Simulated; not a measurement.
# Band structure of InAgTe₂

InAgTe₂ in the tetragonal space group P4̄m2, with a = 4.563 Å and c = 6.539 Å. The bands below were taken from an LDA calculation by the program (a plane-wave cutoff of 420 eV and 8 × 8 × 4 k-points). Dots are the computed points. Zero is the Fermi level.

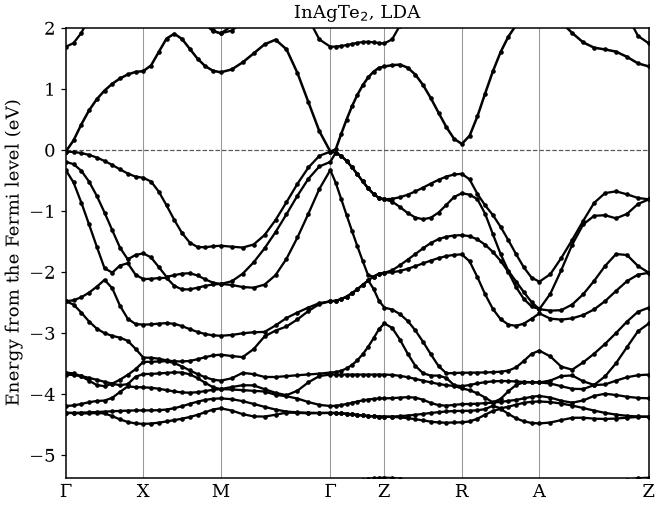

There is no gap: one band passes through the Fermi level on the path. It runs from −0.03 eV at Γ to 2.28 eV at A. The run leaves out spin–orbit coupling, which for Te and In splits and shifts bands noticeably. The run says nothing on whether this crystal structure is the stable one.

The run (SCF and bands, LDA, InAgTe2, 4 atoms, k-mesh 8×8×4, cutoff 420 eV) took 20 s on 4 threads of Arm Neoverse V2, shared host.
